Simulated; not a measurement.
# Magnetic state of TlFe2Se2 from several starts

Aim: find out whether TlFe2Se2 carries moments, and which collinear order costs least.

Main program and level: unnamed code; PBEsol with U = 4.5 eV on Fe d; plane-wave spin-polarised DFT, collinear, PAW, self-consistent single point; PAW set soft_1.

In doubt: warnings of the run leave room for a lower electronic state (step 3), so energies may not be the lowest and differences between runs may mislead.

**1. The starting structure**

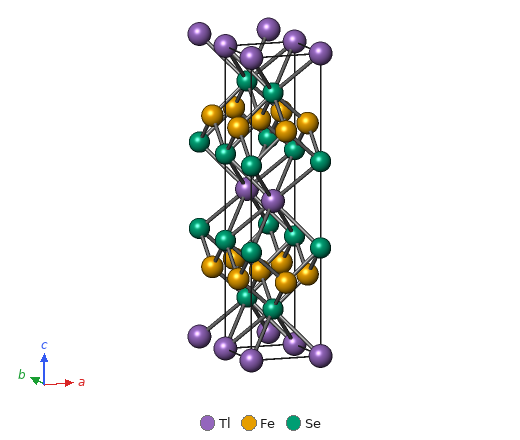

The cell as given, slightly off an axis (thallium purple, iron orange, selenium teal). 1×2×1 cells are drawn. This picture shows the conventional cell, with its axes. Some periodic images of atoms are drawn too.

**2. Run 1 (ferro ++)**

A self-consistent run from these starting moments shows which magnetic state they lead to.

All moments start parallel, the simplest order.

Contents of input.yaml:

```yaml
crystal:
  lattice:
    - [-1.851346, 1.851346, 7.694233]
    - [1.851346, -1.851346, 7.694233]
    - [1.851346, 1.851346, -7.694233]
  atoms:
    - { symbol: Tl, position: [0.0, 0.0, 0.0] }
    - { symbol: Fe, position: [0.75, 0.25, 0.5], spin: 4.0 }
    - { symbol: Fe, position: [0.25, 0.75, 0.5], spin: 4.0 }
    - { symbol: Se, position: [0.642695, 0.642695, 0.0] }
    - { symbol: Se, position: [0.357305, 0.357305, 0.0] }
magnetization:
  spin_polarized: true
kpoints:
  mp_grid: { grid: [10, 10, 10] }
hamiltonian:
  xc: pbesol
  hubbard:
    sites: [{ species: Fe, l: d, u_eff: 4.5 }]
    projectors: ortho-atomic
  pseudopotentials: { kind: paw, paw: { folder: soft_1 }, xc_functional: pbe }
scf:
  occupations: { method: fermi_dirac, width: 0.05 }
checkpoint:
  write: ground.run
  compress: false
  write_wavefunctions: false
  write_every: 100000
```

Launch:

```sh
$ dft run input.yaml --threads 4 --pin off --max-ram 8192MiB --backend cpu --events-out ev --progress --plain --runs-dir out
```

Numbers of over 12 decimals in the logs are rounded to 6 here.

The log of the run:

```text
basis.fft_grid_basis auto: the FFT boxes are laid along the combinations [[1, 0, 1], [0, 1, 1], [0, 0, 1]] of the cell's own vectors, 3.703, 3.703 and 8.127 Å long. The dense box has 25×25×60 points. Along the cell's own vectors, as sized, it would have 60×60×60, 5.76 times as many. Of the 16 symmetry operations that the crystal satisfies within crystal.symmetry.tolerance (time reversal apart; of a slab, those that k [...]
Engine: dft, aarch64-unknown-linux-gnu
Pseudopotentials: kind: paw
Pseudopotential: Tl, paw, valence charge 13, recommended cutoff 420 eV (normal), soft_1/Tl.paw
Pseudopotential: Fe, paw, valence charge 16, recommended cutoff 420 eV (normal), soft_1/Fe.paw
Pseudopotential: Se, paw, valence charge 16, recommended cutoff 420 eV (normal), soft_1/Se.paw
Functional definition: PBEsol
  exchange = pbesol_x
  correlation = pbesol_c
Crystal: 5 atoms, lattice volume = 105.487 Å³
Basis set: ecut = 420 eV, 2077 PW (Γ), FFT grids on a1+a3, a2+a3, a3
Bands: 51, of which v1, the nominal top of the filled ones, is band 39 counted from 1 (38 counted from 0)
Symmetry: 16 space group operations
Space group: I4/mmm (ITA 139), of the structure as read, at distance tolerance 4.7e-5 Å
Magnetic group: BNS 139.531 (UNI 1191), of the structure as read, at distance tolerance 4.7e-5 Å
k-points: 102 of 1000
Non-local potential: Tl, projectors of the file, l = 0: 2, l = 1: 2, l = 2: 2, l = 3: 1
Non-local potential: Fe, projectors of the file, l = 0: 3, l = 1: 2, l = 2: 3, l = 3: 1
Non-local potential: Se, projectors of the file, l = 0: 2, l = 1: 2, l = 2: 3, l = 3: 1
PAW form: soft (Blöchl's): semilocal exchange-correlation on the pseudo side does not see the compensation charge
PAW frozen core: Tl, regenerated for the run's functional, and the local potential with it (the file was generated under x = pbe(κ = 0.804, μ = 0.219515), c = pbe(β = 0.066725))
PAW frozen core: Fe, regenerated for the run's functional, and the local potential with it (the file was generated under x = pbe(κ = 0.804, μ = 0.219515), c = pbe(β = 0.066725))
PAW frozen core: Se, regenerated for the run's functional, and the local potential with it (the file was generated under x = pbe(κ = 0.804, μ = 0.219515), c = pbe(β = 0.066725))
PAW one-centre angular grid: Tl, 590 points (default); XC on 64 Gauss nodes
PAW one-centre angular grid: Fe, 590 points (default); XC on 64 Gauss nodes
PAW one-centre angular grid: Se, 590 points (default); XC on 64 Gauss nodes
Initial density: superposition of atomic densities (chi_scale 0.1, normalization cell, long waves kept (reshape's long-wave potential 0.32 eV rms))
Starting moments: Σ|m| = 8 μB on 2 of 5 sites
Initial wavefunctions: pseudopotential atomic-orbital guess
Functional: x = pbesol(κ = 0.804, μ = 0.123457), c = pbesol(β = 0.046)
SCF iter   1: F=—  HF=-31039.346378 eV  |F-HF|=—  |Δ(HF+E_count)|=         —  Δρ=6.69e-2 (↑2.23e-2 ↓6.69e-2)  dr2=7.26e0  dr2_m=1.29e0  M=6.385 μB ∫|m|=6.469 μB  β_m=0.30  ethr=3.10e-3  ⟨swp⟩=6.6  Hψ=37208  notcnv=0  defer=18
preconditioner: auto → Kerker (q_TF=auto, 2.589 Å⁻¹)  [metal: Δε(μ)=0.017 eV  Ē_g=11.549 eV  σ=0.050 eV  W_gap=0.08  n_scr=34 (ndim 8)  ℏωp=23.1 eV  f_vac=0.001  D(μ)=2.54/eV (n_scr^D=12)]
spin=Collinear: Kerker preconditioning applied to the charge; magnetization (m = ρ↑ − ρ↓) channel mixes plain (no charge-response kernel on spin).
SCF iter   2: F=—  HF=-31039.090559 eV  |F-HF|=—  |Δ(HF+E_count)|=   2.56e-1  Δρ=2.42e-2 (↑2.21e-2 ↓2.42e-2)  dr2=1.33e0  dr2_m=3.19e-1  M=6.785 μB ∫|m|=6.936 μB  β_m=0.30  ethr=3.10e-3  ⟨swp⟩=2.8  Hψ=16547  notcnv=0  defer=809
SCF iter   3: F=—  HF=-31039.151512 eV  |F-HF|=—  |Δ(HF+E_count)|=   6.10e-2  Δρ=1.78e-2 (↑1.48e-2 ↓1.78e-2)  dr2=6.16e-1  dr2_m=1.64e-1  M=6.849 μB ∫|m|=7.004 μB  β_m=0.30  ethr=1.73e-3  ⟨swp⟩=2.0  Hψ=12306  notcnv=0  defer=798
SCF iter   4: F=—  HF=-31039.160827 eV  |F-HF|=—  |Δ(HF+E_count)|=   9.31e-3  Δρ=9.77e-3 (↑9.77e-3 ↓7.59e-3)  dr2=1.04e-1  dr2_m=5.68e-2  M=6.998 μB ∫|m|=7.162 μB  β_m=1.00  ethr=7.99e-4  ⟨swp⟩=2.9  Hψ=18064  notcnv=0  defer=831
SCF iter   5: F=—  HF=-31039.316797 eV  |F-HF|=—  |Δ(HF+E_count)|=   1.56e-1  Δρ=4.44e-3 (↑2.20e-3 ↓4.44e-3)  dr2=3.21e-2  dr2_m=4.65e-3  M=6.990 μB ∫|m|=7.179 μB  β_m=0.30  ethr=1.35e-4  ⟨swp⟩=2.1  Hψ=17706  notcnv=0  defer=831
SCF iter   6: F=—  HF=-31039.398758 eV  |F-HF|=—  |Δ(HF+E_count)|=   8.20e-2  Δρ=3.99e-3 (↑2.48e-3 ↓3.99e-3)  dr2=8.02e-3  dr2_m=8.26e-3  M=6.988 μB ∫|m|=7.156 μB  β_m=0.30  ethr=4.16e-5  ⟨swp⟩=2.0  Hψ=19450  notcnv=0  defer=858
Mixer restart at iter 6: flushing history
spin-set hold released at iteration 6 (site moments contracting): the magnetisation degrees of freedom join the quasi-Newton model from the next iteration; the mixer history was flushed
SCF iter   7: F=—  HF=-31039.472613 eV  |F-HF|=—  |Δ(HF+E_count)|=   7.39e-2  Δρ=5.47e-3 (↑1.83e-3 ↓5.47e-3)  dr2=1.35e-2  dr2_m=1.12e-2  M=6.983 μB ∫|m|=7.129 μB  β_m=0.65  ethr=1.04e-5  ⟨swp⟩=2.0  Hψ=14445  notcnv=0  defer=858
SCF iter   8: F=—  HF=-31039.656773 eV  |F-HF|=—  |Δ(HF+E_count)|=   1.84e-1  Δρ=5.98e-3 (↑2.18e-3 ↓5.98e-3)  dr2=1.23e-2  dr2_m=1.32e-2  M=6.954 μB ∫|m|=7.055 μB  β_m=0.66  ethr=1.04e-5  ⟨swp⟩=2.1  Hψ=19962  notcnv=0  defer=856
SCF iter   9: F=—  HF=-31039.791442 eV  |F-HF|=—  |Δ(HF+E_count)|=   1.35e-1  Δρ=8.45e-3 (↑1.22e-3 ↓8.45e-3)  dr2=6.86e-2  dr2_m=1.59e-2  M=6.825 μB ∫|m|=6.893 μB  β_m=0.81  ethr=1.04e-5  ⟨swp⟩=2.1  Hψ=20427  notcnv=0  defer=857
[...]
SCF iter  16: F=—  HF=-31040.119873 eV  |F-HF|=—  |Δ(HF+E_count)|=   9.20e-4  Δρ=5.81e-4 (↑1.18e-4 ↓5.81e-4)  dr2=2.83e-4  dr2_m=7.85e-5  M=6.676 μB ∫|m|=6.740 μB  β_m=0.80  ethr=1.04e-5  ⟨swp⟩=2.0  Hψ=15939  notcnv=0  defer=858
SCF iter  17: F=—  HF=-31040.120127 eV  |F-HF|=—  |Δ(HF+E_count)|=   2.54e-4  Δρ=7.02e-4 (↑9.56e-5 ↓7.02e-4)  dr2=5.89e-4  dr2_m=1.22e-4  M=6.686 μB ∫|m|=6.750 μB  β_m=0.80  ethr=3.67e-7  ⟨swp⟩=2.0  Hψ=17901  notcnv=0  defer=858
SCF iter  18: F=—  HF=-31040.120569 eV  |F-HF|=—  |Δ(HF+E_count)|=   4.42e-4  Δρ=8.15e-5 (↑3.11e-5 ↓8.15e-5)  dr2=2.38e-5  dr2_m=2.00e-6  M=6.680 μB ∫|m|=6.744 μB  β_m=0.75  ethr=3.67e-7  ⟨swp⟩=2.1  Hψ=17198  notcnv=0  defer=859
SCF iter  19: F=—  HF=-31040.120569 eV  |F-HF|=—  |Δ(HF+E_count)|=   2.11e-7  Δρ=6.05e-5 (↑1.74e-5 ↓6.05e-5)  dr2=8.68e-6  dr2_m=6.23e-7  M=6.681 μB ∫|m|=6.745 μB  β_m=0.87  ethr=3.09e-8  ⟨swp⟩=2.1  Hψ=12788  notcnv=0  defer=859
SCF iter  20: F=—  HF=-31040.120569 eV  |F-HF|=—  |Δ(HF+E_count)|=   2.96e-7  Δρ=1.11e-5 (↑4.49e-6 ↓1.11e-5)  dr2=3.51e-7  dr2_m=2.50e-8  M=6.681 μB ∫|m|=6.745 μB  β_m=0.94  ethr=1.13e-8  ⟨swp⟩=2.0  Hψ=11015  notcnv=0  defer=859
SCF iter  21: F=-31040.120569 eV  HF=-31040.120569 eV  |F-HF|=1.25e-8  |Δ(HF+E_count)|=   3.09e-8  Δρ=3.46e-6 (↑1.69e-6 ↓3.46e-6)  dr2=2.94e-8  dr2_m=2.52e-9  M=6.681 μB ∫|m|=6.745 μB  ethr=1.30e-10  ⟨swp⟩=1.5  Hψ=27635  notcnv=0
SCF 1 converged in 21 iterations: F = -31040.120569 eV  dr2 = 2.94e-8
  greatest PAW one-centre occupation: 1.002 electrons in one spin orbital (limit 2), on the Fe atom at site 2 (counted from 0), in its partial waves of l = 1
Symmetry: 4 space group operations
k-points: 282 of 1000
Initial density: read from a saved state, or passed on in memory by an earlier SCF of this step, an earlier step, the calling program or the single point that the run made first
Starting moments: Σ|m| = 8 μB on 2 of 5 sites; this step starts from the density that it was given
Initial wavefunctions: those read from a saved state, or passed on in memory by an earlier step or the calling program
iter 1 solved again at ethr=3.82e-11 eV; its pass at ethr=1.30e-6 eV (dr2=2.94e-8 eV) is discarded
SCF iter   1: F=—  HF=-31040.120569 eV  |F-HF|=—  |Δ(HF+E_count)|=         —  Δρ=3.47e-6 (↑1.70e-6 ↓3.47e-6)  dr2=2.94e-8  dr2_m=2.53e-9  M=6.681 μB ∫|m|=6.745 μB  ethr=3.82e-11  ⟨swp⟩=1.0  Hψ=128331  notcnv=0
preconditioner: auto → Kerker (q_TF=auto, 2.589 Å⁻¹)  [metal: Δε(μ)=0.021 eV  Ē_g=11.281 eV  σ=0.050 eV  W_gap=0.10  n_scr=34 (ndim 8)  ℏωp=23.1 eV  f_vac=0.013  D(μ)=1.61/eV (n_scr^D=4)]
spin=Collinear: Kerker preconditioning applied to the charge; magnetization (m = ρ↑ − ρ↓) channel mixes plain (no charge-response kernel on spin).
SCF iter   2: F=—  HF=-31040.120569 eV  |F-HF|=—  |Δ(HF+E_count)|=   2.49e-8  Δρ=5.43e-6 (↑3.76e-6 ↓5.43e-6)  dr2=1.18e-7  dr2_m=1.60e-9  M=6.681 μB ∫|m|=6.745 μB  β_m=0.30  ethr=3.82e-11  ⟨swp⟩=1.0  Hψ=98137  notcnv=0
SCF iter   3: F=-31040.120569 eV  HF=-31040.120569 eV  |F-HF|=1.83e-8  |Δ(HF+E_count)|=   1.95e-8  Δρ=1.51e-6 (↑1.40e-6 ↓1.51e-6)  dr2=2.11e-8  dr2_m=1.65e-10  M=6.681 μB ∫|m|=6.745 μB  ethr=3.82e-11  ⟨swp⟩=1.0  Hψ=77711  notcnv=0
SCF 2 converged in 3 iterations: F = -31040.120569 eV  dr2 = 2.11e-8
SCF converged after 21 iterations
Magnetization: 6.6806 μB (41.8403 up, 35.1597 down)
Absolute magnetization: 6.7456 μB (∫|ρ↑−ρ↓|, with the PAW one-centre terms)
Spin contamination: 0.1406 ħ² per cell (⟨S²⟩ above its minimum at these occupations)
Per-site moments (μB) at R_I (Å): [(0.036177, 1.409565), (3.034719, 1.023311), (3.034719, 1.023311), (0.048845, 1.023311), (0.048845, 1.023311)]
Free energy (F): -31040.120569 eV
Harris-Foulkes:  -31040.120569 eV  (|F-HF|=1.25e-8)
Internal energy: -31040.107564 eV  (E = F + TS)
E sigma→0 (E₀):  -31040.114067 eV
Entropy (-TS):   -0.013005 eV (-2.601 meV/atom)
Fermi energy:    10.613200 eV
--- Per-component energies (eV) ---
  E_band       = -1389.255473
  E_kinetic    = 1145.280347
  E_local      = -14098.578824  (includes V_loc(G=0)·N_el)
  E_nonlocal   = 211.960003
  E_hartree    = 6619.601872
  E_xc         = -571.317762
  E_vxc        = -584.485968  (∫ρ·V_xc dr)
  E_hubbard    = 3.045611  (on-site DFT+U / exact-exchange correction)
  E_vhub       = -24.012232  (the Hubbard potential's part of the band-sum identity)
  E_paw        = -16919.596821  (= ΣΔE_a)
  E_vpaw       = -1278.615893  (= ΣTr[D̂ρ^β])
  E_aug_tail   = -0.002658  (compensation charges beyond the density's cutoff)
  E_ewald      = -7432.912973
  E_core_change = 2.413640  (= ΣΔE_core)
  E_smearing   = -0.013005  (= −TS)
  E_closure    = -0.000000  (closes the sum)
  Σ components = -31040.120569   (vs F -31040.120569, Δ=0.00e0)
Occupation matrices written to <dir>
```

Run time: 53 s. Hardware: 4 threads of Arm Neoverse V2, shared host; peak memory 2.3 GiB; 3.4 min of CPU time.

Reading the cycles: dr2 is the Hartree energy of the density residual (eV), the measure of convergence; HF is the Harris–Foulkes estimate of the energy, which meets the free energy F at convergence.

Site moment by atom:

```tsv
atom	site moment (μB)
Tl1	0.04
Fe2	3.03
Fe3	3.03
Se4	0.05
Se5	0.05
```

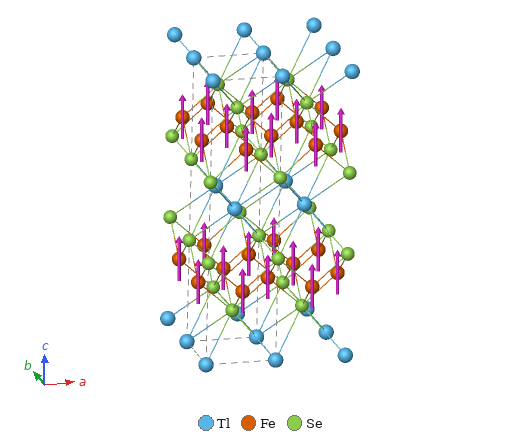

Site moment as arrows, the longest 3.03 μB. Up and down stand for the sign. Arrows give size and sign along the axis of quantisation, drawn up and down the page. 2×2×1 conventional cells are drawn. Some periodic images of atoms are drawn too.

The run ends ferromagnetic, with moments up to 3.03 μB.

**3. Start 2: antiferro +−**

Opposed moments come next; the k mesh has the same density, so that energies compare.

To compare like with like, the orbital state of the lowest run so far is carried over.

Contents of input.yaml:

```yaml
crystal:
  lattice:
    - [-1.851346, 1.851346, 7.694233]
    - [1.851346, -1.851346, 7.694233]
    - [1.851346, 1.851346, -7.694233]
  atoms:
    - { symbol: Tl, position: [0.0, 0.0, 0.0] }
    - { symbol: Fe, position: [0.75, 0.25, 0.5], spin: 4.0 }
    - { symbol: Fe, position: [0.25, 0.75, 0.5], spin: -4.0 }
    - { symbol: Se, position: [0.642695, 0.642695, 0.0] }
    - { symbol: Se, position: [0.357305, 0.357305, 0.0] }
magnetization:
  spin_polarized: true
kpoints:
  mp_grid: { grid: [10, 10, 10] }
hamiltonian:
  xc: pbesol
  hubbard:
    occupation_matrices:
      a1_more:
        matrix:
          - [0.9811, 0.0, 0.0, 0.0, 0.0]
          - [0.0, 0.9806, 0.0, 0.0, 0.0]
          - [0.0, 0.0, 0.9806, 0.0, 0.0]
          - [0.0, 0.0, 0.0, 0.9909, 0.0]
          - [0.0, 0.0, 0.0, 0.0, 0.9811]
      a1_less:
        matrix:
          - [0.8757, 0.0, 0.0, 0.0, 0.0]
          - [0.0, 0.1065, 0.0, 0.0, 0.0]
          - [0.0, 0.0, 0.1065, 0.0, 0.0]
          - [0.0, 0.0, 0.0, 0.0627, 0.0]
          - [0.0, 0.0, 0.0, 0.0, 0.6239]
      a2_more:
        matrix:
          - [0.9811, 0.0, 0.0, 0.0, 0.0]
          - [0.0, 0.9806, 0.0, 0.0, 0.0]
          - [0.0, 0.0, 0.9806, 0.0, 0.0]
          - [0.0, 0.0, 0.0, 0.9909, 0.0]
          - [0.0, 0.0, 0.0, 0.0, 0.9811]
      a2_less:
        matrix:
          - [0.8757, 0.0, 0.0, 0.0, 0.0]
          - [0.0, 0.1065, 0.0, 0.0, 0.0]
          - [0.0, 0.0, 0.1065, 0.0, 0.0]
          - [0.0, 0.0, 0.0, 0.0627, 0.0]
          - [0.0, 0.0, 0.0, 0.0, 0.6239]
    sites:
      - { site: 1, l: d, u_eff: 4.5, starting_ns: [{ spin: up, occupation_matrix: a1_more }, { spin: down, occupation_matrix: a1_less }] }
      - { site: 2, l: d, u_eff: 4.5, starting_ns: [{ spin: up, occupation_matrix: a2_less }, { spin: down, occupation_matrix: a2_more }] }
    projectors: ortho-atomic
  pseudopotentials: { kind: paw, paw: { folder: soft_1 }, xc_functional: pbe }
scf:
  occupations: { method: fermi_dirac, width: 0.05 }
  lower_state_search: "off"
checkpoint:
  write: ground.run
  compress: false
  write_wavefunctions: false
  write_every: 100000
```

The log of the run:

```text
[...]
Crystal: 5 atoms, lattice volume = 105.487 Å³
Basis set: ecut = 420 eV, 2077 PW (Γ), FFT grids on a1+a3, a2+a3, a3
Bands: 51, of which v1, the nominal top of the filled ones, is band 39 counted from 1 (38 counted from 0)
Symmetry: 8 space group operations
[...]
k-points: 102 of 1000 (time reversal used)
[...]
Starting moments: Σ|m| = 8 μB on 2 of 5 sites
Starting magnetic order: antiferromagnet; an inversion exchanges its spin sublattices: spin-degenerate at every k-point
[...]
SCF iter   1: F=—  HF=-31041.338961 eV  |F-HF|=—  |Δ(HF+E_count)|=         —  Δρ=8.25e-2 (↑8.25e-2 ↓8.25e-2)  dr2=1.59e1  dr2_m=3.64e0  M=-0.000 μB ∫|m|=5.789 μB  β_m=0.30  ethr=3.10e-3  ⟨swp⟩=5.9  Hψ=36640  notcnv=0  defer=70
[...]
SCF iter  19: F=-31039.878289 eV  HF=-31039.878290 eV  |F-HF|=5.39e-8  |Δ(HF+E_count)|=   1.65e-7  Δρ=6.31e-6 (↑3.08e-6 ↓6.31e-6)  dr2=7.11e-8  dr2_m=6.87e-9  M=-0.000 μB ∫|m|=6.342 μB  ethr=1.30e-10  ⟨swp⟩=2.0  Hψ=27098  notcnv=0
The SCF converged. Along the directions that its mixing steps explored, a Ritz value of the dielectric operator 1 − χ₀K read negative at each of the last 4 readings (its real part and the size of its imaginary part sum to between -1.5 and -1.4).
SCF 1 converged in 19 iterations: F = -31039.878289 eV  dr2 = 7.11e-8
[...]
No search for a lower state was made along the close's negative reading: the deck asks for none (scf.lower_state_search: off) (following: asked_to_warn; scf.lower_state_search in the input reference).
SCF converged after 19 iterations
Magnetization: -0.0002 μB (38.4999 up, 38.5001 down)
Absolute magnetization: 6.3445 μB (∫|ρ↑−ρ↓|, with the PAW one-centre terms)
[...]
Per-site moments (μB) at R_I (Å): [(-1.7309674897806511e-6, 1.409565), (2.861779, 1.023311), (-2.861898, 1.023311), (-7.573824524582474e-6, 1.023311), (-7.573824524218904e-6, 1.023311)]
Free energy (F): -31039.878289 eV
[...]
Internal energy: -31039.846835 eV  (E = F + TS)
E sigma→0 (E₀):  -31039.862562 eV
Entropy (-TS):   -0.031454 eV (-6.291 meV/atom)
Fermi energy:    10.606775 eV
[...]
--- Specified on-site occupations, and those of the state reported ---
  electrons in the specified blocks: 13.3792 specified, 13.4522 found
  site 1 (l=d) ↓: largest change of an orbital's occupation 0.0651; electrons 1.7753 specified, 1.8740 found; spectral distance 0.0761
  site 2 (l=d) ↑: largest change of an orbital's occupation 0.0651; electrons 1.7753 specified, 1.8739 found; spectral distance 0.0760
[...]
Occupation matrices written to <dir>
```

It took 41 s on 4 threads; peak memory 1.1 GiB.

Site moment by atom:

```tsv
atom	site moment (μB)
Tl1	0.00
Fe2	2.86
Fe3	-2.86
Se4	0.00
Se5	0.00
```

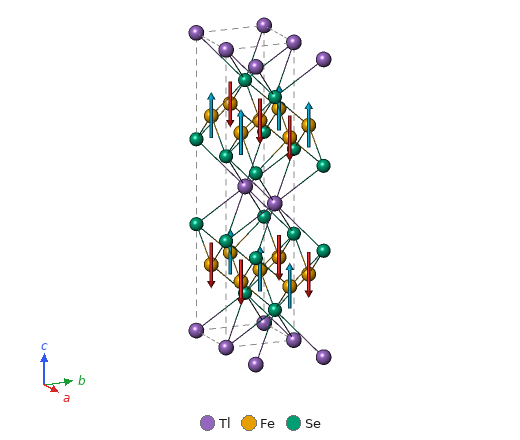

Site moment as arrows, the longest 2.86 μB. Up and down stand for the sign. Arrows give size and sign along the axis of quantisation, drawn up and down the page. The two directions have two colours. 2×1×1 conventional cells are drawn. Some periodic images of atoms are drawn too.

The run ends antiferromagnetic, with moments up to 2.86 μB, 48.5 meV an atom above the first run in free energy.

[end of part 1 of 2]

[Logs and program files are shortened in this print: banners, set-up blocks, solver, clock and traceback lines can be left out without a mark of their own.]

[Logs are printed without paths, hosts, clocks, repeated set-up lines and the standing remarks that a program may print on its own settings, such as how far it seeks lower states.]

[Hosts, paths, dates, database ids (printed as entryN), source tags and the programs' standing remarks are cut or masked in the printed files.]

[Where a cell is said to come from a database of computed structures, the database is the Materials Project.]
